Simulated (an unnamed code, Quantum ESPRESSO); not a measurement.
**HoIO (P4/nmm): what goes wrong in a phonon run**

What do faulty inputs do to a phonon run on HoIO (P4/nmm)?

Program: Quantum ESPRESSO 7.5. Level of theory: DFT PBEsol, scalar-relativistic, plane waves, PseudoDojo norm-conserving, 4f in core pseudopotentials. Results are calculated unless marked as measured.

### Step 1. The structure

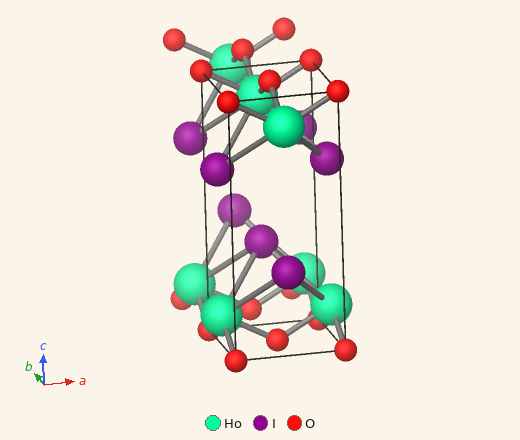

The starting structure, seen slightly off an axis (holmium green, iodine purple, oxygen red). 1×2×1 cells are drawn. Some periodic images of atoms are drawn too.

Coordinates:

```
Ho I O
1.0
     3.85437    0.00000    0.00000
     0.00000    3.85437    0.00000
     0.00000    0.00000    9.22901
Ho I O
2 2 2
Direct
  0.50000 0.00000 0.88380
  0.00000 0.50000 0.11620
  0.50000 0.00000 0.32033
  0.00000 0.50000 0.67967
  0.50000 0.50000 0.00000
  0.00000 0.00000 0.00000
```

### Step 2. Self-consistent run for the response

The response is built on this ground state, so it is converged far tighter than an energy would need. With a gap, occupations are fixed, which also allows the response to an electric field.

File scf.in:

```
&control
   calculation = 'scf'
   prefix = 'x'
   outdir = './tmp'
   pseudo_dir = './pseudo'
   tprnfor = .true.
   tstress = .true.
/
&system
   ibrav = 6
   celldm(1) = 7.28370015
   celldm(3) = 2.39442767
   nat = 6
   ntyp = 3
   ecutwfc = 72.0
   input_dft = 'pbesol'
   occupations = 'fixed'
   nbnd = 26
/
&electrons
   conv_thr = 1.0d-12
   mixing_beta = 0.7
   electron_maxstep = 100
/
ATOMIC_SPECIES
 Ho    164.9303  Ho.upf
 I     126.9045  I.upf
 O      15.9990  O.upf
ATOMIC_POSITIONS crystal
 Ho     0.500000000   0.000000000   0.883803683
 Ho     0.000000000   0.500000000   0.116196317
 I      0.500000000   0.000000000   0.320333648
 I      0.000000000   0.500000000   0.679666352
 O      0.500000000   0.500000000   0.000000000
 O      0.000000000   0.000000000   0.000000000
K_POINTS automatic
 6 6 2 0 0 0
```

Command:

```sh
$ OMP_NUM_THREADS=1 mpirun -n 8 pw.x -nk 8 -in scf.in > scf.out
```

Output:

```text
[banners, grids, parts of the stress and lines that vanish by symmetry left out]
Program PWSCF v.7.5
     IMPORTANT: XC functional enforced from input :
     Exchange-correlation= PBESOL
                           (   1   4  10   8   0   0   0)
[...]
kinetic-energy cutoff     =      72.0000  Ry
     charge density cutoff     =     288.0000  Ry
     scf convergence threshold =      1.0E-12
[...]
Exchange-correlation= PBESOL
                           (   1   4  10   8   0   0   0)
[...]
16 Sym. Ops., with inversion, found ( 8 have fractional translation)
[...]
number of k points=    20
[...]
End of self-consistent calculation
[...]
highest occupied, lowest unoccupied level (ev):     7.1030   10.4567
!    total energy              =    -294.85906567 Ry
[...]
convergence has been achieved in  16 iterations
[...]
atom    1 type  1   force =     0.00000000    0.00000000   -0.00002084
     atom    2 type  1   force =     0.00000000    0.00000000    0.00002084
     atom    3 type  2   force =     0.00000000    0.00000000   -0.00001613
     atom    4 type  2   force =     0.00000000    0.00000000    0.00001613
     atom    5 type  3   force =     0.00000000    0.00000000    0.00000000
     atom    6 type  3   force =     0.00000000    0.00000000    0.00000000
     Total force =     0.000037     Total SCF correction =     0.000002
[...]
total   stress  (Ry/bohr**3)                   (kbar)     P=       -1.00
[...]
XML data file, charge density, pseudopotentials, collected wavefunctions

   JOB DONE.
```

Wall time 20 s (8 MPI ranks of Arm Neoverse V2, shared host).

Read from the output:

```
volume per atom   : 22.85 Å³
pressure          : -0.09967 GPa
gap on the k-mesh : 3.354 eV
```

The cell stands at -0.100 GPa, close enough for phonons.

### Step 3. Zone-centre response

At q = 0 one unit cell holds all displacements; symmetry groups them into irreducible representations that are solved one by one. The response to a field gives ε∞ and the Born charges, which polar modes need.

File ph.in:

```
phonons
&inputph
   prefix = 'x'
   outdir = './tmp'
   fildyn = 'g.dyn'
   tr2_ph = 1.0d-18
   epsil = .true.
/
0.000000000 0.000000000 0.000000000
```

Command:

```sh
$ OMP_NUM_THREADS=1 mpirun -n 8 ph.x -nk 8 -in ph.in > ph.out
```

Output:

```text
[banners, grids, parts of the stress and lines that vanish by symmetry left out]
[banner, memory and clock lines left out]
Program PHONON v.7.5

     ./tmp/x.save/

     IMPORTANT: XC functional enforced from input :
     Exchange-correlation= PBESOL
                           (   1   4  10   8   0   0   0)
     Any further DFT definition will be discarded
     Please, verify this is what you really want

     G-vector sticks info

     Check: negative core charge=   -0.000001
     Reading collected, re-writing distributed wavefunctions in ./tmp/

     Number and degeneracy of irreps per q-point
       N         xq(1)         xq(2)         xq(3)   N irreps
       1   0.000000000   0.000000000   0.000000000      12
        1   1   1   2   2   2   1   1   1   2   2   2

     Calculation of q =    0.0000000   0.0000000   0.0000000

     phonons

     bravais-lattice index     =            6
     lattice parameter (alat)  =       7.2837  a.u.
     unit-cell volume          =     925.2475 (a.u.)^3
     number of atoms/cell      =            6
     number of atomic types    =            3
     kinetic-energy cut-off    =      72.0000  Ry
     charge density cut-off    =     288.0000  Ry
     convergence threshold     =      1.0E-18
     beta                      =       0.7000
     number of iterations used =            4
     Exchange-correlation= PBESOL
                           (   1   4  10   8   0   0   0)

     celldm(1)=    7.28370  celldm(2)=    0.00000  celldm(3)=    2.39443
     celldm(4)=    0.00000  celldm(5)=    0.00000  celldm(6)=    0.00000

     crystal axes: (cart. coord. in units of alat)
               a(1) = (  1.0000  0.0000  0.0000 )
               a(2) = (  0.0000  1.0000  0.0000 )
               a(3) = (  0.0000  0.0000  2.3944 )

     reciprocal axes: (cart. coord. in units 2 pi/alat)
               b(1) = (  1.0000  0.0000  0.0000 )
               b(2) = (  0.0000  1.0000  0.0000 )
               b(3) = (  0.0000  0.0000  0.4176 )

     Atoms inside the unit cell:

     Cartesian axes

     site n.  atom      mass           positions (alat units)
        1  Ho    164.9303   tau(    1) = (    0.50000    0.00000    2.11620  )
        2  Ho    164.9303   tau(    2) = (    0.00000    0.50000    0.27822  )
        3  I     126.9045   tau(    3) = (    0.50000    0.00000    0.76702  )
        4  I     126.9045   tau(    4) = (    0.00000    0.50000    1.62741  )
        5  O      15.9990   tau(    5) = (    0.50000    0.50000    0.00000  )
        6  O      15.9990   tau(    6) = (    0.00000    0.00000    0.00000  )

     Computing dynamical matrix for
                    q = (   0.0000000   0.0000000   0.0000000 )

     17 Sym.Ops. (with q -> -q+G )

     G cutoff =  387.0231  (  76279 G-vectors)     FFT grid: ( 40, 40, 96)
     number of k points=    20
                       cart. coord. in units 2pi/alat
        k(    1) = (   0.0000000   0.0000000   0.0000000), wk =   0.0277778
        k(    2) = (   0.0000000   0.0000000  -0.2088182), wk =   0.0277778
        k(    3) = (   0.0000000   0.1666667   0.0000000), wk =   0.1111111
        [... further k-points left out ...]

     PseudoPot. # 1 for Ho read from file:
     ./pseudo/Ho.upf
     Pseudo is Norm-conserving + core correction, Zval = 11.0

     PseudoPot. # 2 for I  read from file:
     ./pseudo/I.upf
     Pseudo is Norm-conserving + core correction, Zval =  7.0

     PseudoPot. # 3 for O  read from file:
     ./pseudo/O.upf
     Pseudo is Norm-conserving + core correction, Zval =  6.0

     Mode symmetry, D_4h(4/mmm) point group:

     Electric field:
     Dielectric constant
     Born effective charges as d Force / d E

     Atomic displacements:
     There are   12 irreducible representations

     Representation     1      1 modes -  To be done

     Representation     2      1 modes -  To be done

     Representation     3      1 modes -  To be done

     Representation     4      2 modes -  To be done

[...]
Representation    11      2 modes -  To be done

     Representation    12      2 modes -  To be done

     Alpha used in Ewald sum =   2.6000

     Electric Fields Calculation

      thresh= 1.000E-02 alpha_mix =  0.700 |ddv_scf|^2 =  9.113E-07

      [... iterations left out ...]
      thresh= 1.731E-10 alpha_mix =  0.700 |ddv_scf|^2 =  3.344E-19

     End of electric fields calculation

          Dielectric constant in cartesian axis

          (       5.337834148       0.000000000       0.000000000 )
          (       0.000000000       5.337834148       0.000000000 )
          (       0.000000000       0.000000000       4.305591974 )

          Effective charges (d Force / dE) in cartesian axis without acoustic sum rule applied (asr)

           atom    1  Ho    Mean Z*:        3.86503
      Ex  (        4.34305        0.00000        0.00000 )
      Ey  (        0.00000        4.34305        0.00000 )
      Ez  (        0.00000        0.00000        2.90899 )
           atom    2  Ho    Mean Z*:        3.86503
      Ex  (        4.34305        0.00000        0.00000 )
      Ey  (        0.00000        4.34305        0.00000 )
      Ez  (        0.00000        0.00000        2.90899 )
           atom    3  I     Mean Z*:       -1.22399
      Ex  (       -1.47075        0.00000        0.00000 )
      Ey  (        0.00000       -1.47075        0.00000 )
      Ez  (        0.00000        0.00000       -0.73048 )
           atom    4  I     Mean Z*:       -1.22399
      Ex  (       -1.47075        0.00000        0.00000 )
      Ey  (        0.00000       -1.47075        0.00000 )
      Ez  (        0.00000        0.00000       -0.73048 )
           atom    5  O     Mean Z*:       -2.68213
      Ex  (       -2.93071        0.00000        0.00000 )
      Ey  (        0.00000       -2.93071        0.00000 )
      Ez  (        0.00000        0.00000       -2.18499 )
           atom    6  O     Mean Z*:       -2.68213
      Ex  (       -2.93071        0.00000        0.00000 )
      Ey  (        0.00000       -2.93071        0.00000 )
      Ez  (        0.00000        0.00000       -2.18499 )

          Effective charges Sum: Mean:       -0.08218
             -0.11680        0.00000        0.00000
              0.00000       -0.11680        0.00000
              0.00000        0.00000       -0.01296

          Effective charges (d Force / dE) in cartesian axis with asr applied:
           atom    1  Ho    Mean Z*:        3.87873
      E*x (        4.36252        0.00000        0.00000 )
      E*y (        0.00000        4.36252        0.00000 )
      E*z (        0.00000        0.00000        2.91115 )
           atom    2  Ho    Mean Z*:        3.87873
      E*x (        4.36252        0.00000        0.00000 )
      E*y (        0.00000        4.36252        0.00000 )
      E*z (        0.00000        0.00000        2.91115 )
           atom    3  I     Mean Z*:       -1.21029
      E*x (       -1.45128        0.00000        0.00000 )
      E*y (        0.00000       -1.45128        0.00000 )
      E*z (        0.00000        0.00000       -0.72832 )
           atom    4  I     Mean Z*:       -1.21029
      E*x (       -1.45128        0.00000        0.00000 )
      E*y (        0.00000       -1.45128        0.00000 )
      E*z (        0.00000        0.00000       -0.72832 )
           atom    5  O     Mean Z*:       -2.66844
[...]
atom    6  O     Mean Z*:       -2.66844
[...]
Representation #   1 mode #   1

     Self-consistent Calculation

      thresh= 1.000E-02 alpha_mix =  0.700 |ddv_scf|^2 =  2.620E-05

      [... iterations left out ...]
      thresh= 1.829E-10 alpha_mix =  0.700 |ddv_scf|^2 =  1.053E-19

     End of self-consistent calculation

     Convergence has been achieved

     Representation #   2 mode #   2

     Self-consistent Calculation

[...]
[... iterations left out ...]
[...]
End of self-consistent calculation

     Convergence has been achieved

     Representation #   3 mode #   3

     Self-consistent Calculation

[...]
[... iterations left out ...]
[...]
End of self-consistent calculation

     Convergence has been achieved

     Representation #   4 modes #   4   5

     Self-consistent Calculation

[...]
End of self-consistent calculation

     Convergence has been achieved

     Representation #   5 modes #   6   7

[...]
Convergence has been achieved

     Representation #   6 modes #   8   9

[...]
Convergence has been achieved

     Representation #   7 mode #  10

[...]
Convergence has been achieved

     Representation #   8 mode #  11

[...]
Convergence has been achieved

     Representation #   9 mode #  12

[...]
Convergence has been achieved

     Representation #  10 modes #  13  14

[...]
Convergence has been achieved

     Representation #  11 modes #  15  16

     Self-consistent Calculation

[...]
[... iterations left out ...]
[...]
End of self-consistent calculation

     Convergence has been achieved

     Representation #  12 modes #  17  18

     Self-consistent Calculation

      thresh= 1.000E-02 alpha_mix =  0.700 |ddv_scf|^2 =  2.052E-07

      [... iterations left out ...]
      thresh= 5.048E-10 alpha_mix =  0.700 |ddv_scf|^2 =  3.276E-19

     End of self-consistent calculation

     Convergence has been achieved

     Number of q in the star =    1
     List of q in the star:
          1   0.000000000   0.000000000   0.000000000

          Dielectric constant in cartesian axis

          (       5.337834148       0.000000000       0.000000000 )
          (       0.000000000       5.337834148       0.000000000 )
          (       0.000000000       0.000000000       4.305591974 )

          Effective charges (d Force / dE) in cartesian axis without acoustic sum rule applied (asr)

           atom    1  Ho    Mean Z*:        3.86503
      Ex  (        4.34305        0.00000        0.00000 )
      Ey  (        0.00000        4.34305        0.00000 )
      Ez  (        0.00000        0.00000        2.90899 )
           atom    2  Ho    Mean Z*:        3.86503
      Ex  (        4.34305        0.00000        0.00000 )
      Ey  (        0.00000        4.34305        0.00000 )
      Ez  (        0.00000        0.00000        2.90899 )
           atom    3  I     Mean Z*:       -1.22399
      Ex  (       -1.47075        0.00000        0.00000 )
      Ey  (        0.00000       -1.47075        0.00000 )
      Ez  (        0.00000        0.00000       -0.73048 )
           atom    4  I     Mean Z*:       -1.22399
      Ex  (       -1.47075        0.00000        0.00000 )
      Ey  (        0.00000       -1.47075        0.00000 )
      Ez  (        0.00000        0.00000       -0.73048 )
           atom    5  O     Mean Z*:       -2.68213
      Ex  (       -2.93071        0.00000        0.00000 )
      Ey  (        0.00000       -2.93071        0.00000 )
      Ez  (        0.00000        0.00000       -2.18499 )
           atom    6  O     Mean Z*:       -2.68213
      Ex  (       -2.93071        0.00000        0.00000 )
      Ey  (        0.00000       -2.93071        0.00000 )
      Ez  (        0.00000        0.00000       -2.18499 )

          Effective charges Sum: Mean:       -0.08218
             -0.11680        0.00000        0.00000
              0.00000       -0.11680        0.00000
              0.00000        0.00000       -0.01296

          Effective charges (d Force / dE) in cartesian axis with asr applied:
           atom    1  Ho    Mean Z*:        3.87873
[...]
atom    2  Ho    Mean Z*:        3.87873
[...]
atom    3  I     Mean Z*:       -1.21029
[...]
atom    4  I     Mean Z*:       -1.21029
[...]
atom    5  O     Mean Z*:       -2.66844
      E*x (       -2.91124        0.00000        0.00000 )
      E*y (        0.00000       -2.91124        0.00000 )
      E*z (        0.00000        0.00000       -2.18283 )
           atom    6  O     Mean Z*:       -2.66844
      E*x (       -2.91124        0.00000        0.00000 )
      E*y (        0.00000       -2.91124        0.00000 )
      E*z (        0.00000        0.00000       -2.18283 )

     Diagonalizing the dynamical matrix

     q = (    0.000000000   0.000000000   0.000000000 )

 **************************************************************************
     freq (    1) =      -0.477713 [THz] =     -15.934807 [cm-1]
     freq (    2) =      -0.477713 [THz] =     -15.934807 [cm-1]
     freq (    3) =      -0.463477 [THz] =     -15.459941 [cm-1]
     freq (    4) =       1.574525 [THz] =      52.520487 [cm-1]
     freq (    5) =       1.574525 [THz] =      52.520487 [cm-1]
     freq (    6) =       1.821495 [THz] =      60.758517 [cm-1]
     freq (    7) =       1.821495 [THz] =      60.758517 [cm-1]
     freq (    8) =       2.744367 [THz] =      91.542218 [cm-1]
     freq (    9) =       3.368839 [THz] =     112.372369 [cm-1]
     freq (   10) =       3.598688 [THz] =     120.039312 [cm-1]
     freq (   11) =       3.598688 [THz] =     120.039312 [cm-1]
     freq (   12) =       5.431327 [THz] =     181.169560 [cm-1]
     freq (   13) =      10.684976 [THz] =     356.412420 [cm-1]
     freq (   14) =      10.684976 [THz] =     356.412420 [cm-1]
     freq (   15) =      11.073735 [THz] =     369.380032 [cm-1]
     freq (   16) =      14.904910 [THz] =     497.174298 [cm-1]
     freq (   17) =      15.441650 [THz] =     515.077995 [cm-1]
     freq (   18) =      15.441650 [THz] =     515.077995 [cm-1]
 **************************************************************************

     Mode symmetry, D_4h(4/mmm) point group:

     freq (   1-   2) =        -15.9  [cm-1]   --> E_u  X_5' M_5'  I
     freq (   3-   3) =        -15.5  [cm-1]   --> A_2u X_4' M_4'  I
     freq (   4-   5) =         52.5  [cm-1]   --> E_g  X_5  M_5   R
     freq (   6-   7) =         60.8  [cm-1]   --> E_u  X_5' M_5'  I
     freq (   8-   8) =         91.5  [cm-1]   --> A_1g X_1  M_1   R
     freq (   9-   9) =        112.4  [cm-1]   --> A_2u X_4' M_4'  I
     freq (  10-  11) =        120.0  [cm-1]   --> E_g  X_5  M_5   R
     freq (  12-  12) =        181.2  [cm-1]   --> A_1g X_1  M_1   R
     freq (  13-  14) =        356.4  [cm-1]   --> E_u  X_5' M_5'  I
     freq (  15-  15) =        369.4  [cm-1]   --> B_1g X_2  M_2   R
     freq (  16-  16) =        497.2  [cm-1]   --> A_2u X_4' M_4'  I
     freq (  17-  18) =        515.1  [cm-1]   --> E_g  X_5  M_5   R
```

Elapsed: 14 min, on 8 MPI ranks; 1.8 h of CPU time.

This step gave:

| Quantity | Value |
| --- | --- |
| miss of the charge sum rule | 0.1168 e |
| largest acoustic frequency at the zone centre before the sum rule | -15.93 cm⁻¹ |
| highest optical zone-centre mode (no LO-TO term) | 515.1 cm⁻¹ |
| lowest optical zone-centre mode | 52.52 cm⁻¹ |
| mean high-frequency dielectric constant | 4.994 |
| largest Born charge in size (third of the trace) | 3.865 e |

[end of part 1 of 2]

[Host names and launcher messages were left out of these logs when they were recorded.]

[Logs are printed without paths, hosts, clocks, repeated set-up lines and the standing remarks that a program may print on its own settings, such as how far it seeks lower states.]

[Hosts, paths, dates, database ids (printed as entryN), source tags and the programs' standing remarks are cut or masked in the printed files.]
